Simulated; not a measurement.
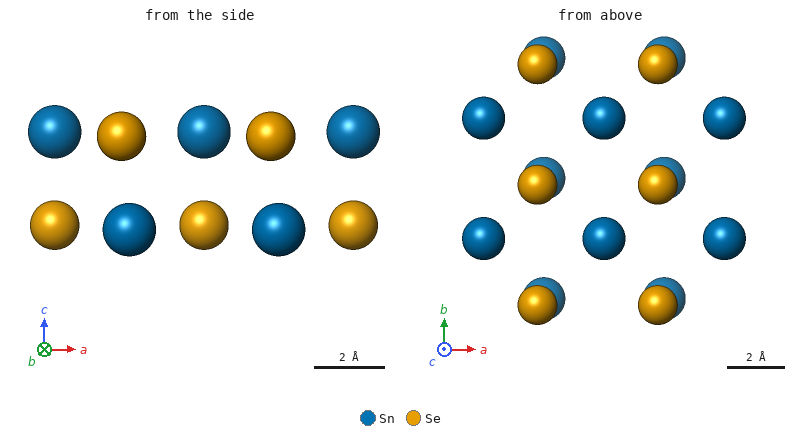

A spheres-only picture of a periodic sheet, seen from the side and from above. The surface normal points up in side views; the vacuum is left out. 2×2 cells are drawn in the plane, with atoms at the edges repeated.

The cell holds 2 Sn, 2 Se.

Which species face the vacuum on either side?

Answer. The top face ends in Se and Sn, the bottom face in Se and Sn. The two faces are alike.

Give the thickness from the bottom atom to the top atom.

Answer. About 2.8 Å from the lowest to the highest atom.

Give the sequence of planes from the top.

Answer. Two planes: SnSe / SnSe.

Provenance: a structure listed in the Materials Project. The cell was then strained or its atoms displaced on purpose. It was run through an electronic-structure code as a DFT input.

At this level of theory the run's own cell isn't at rest (forces up to 0.6 eV/Å), so its distances can differ from those at equilibrium, the more so the softer the solid.

Timing: the LDA single point behind this (4 atoms in its input) took 18 s of wall time on one thread of Intel Xeon Platinum 8488C (Sapphire Rapids), with a peak memory of 0.57 GiB. The host was shared, and the program was a development build.
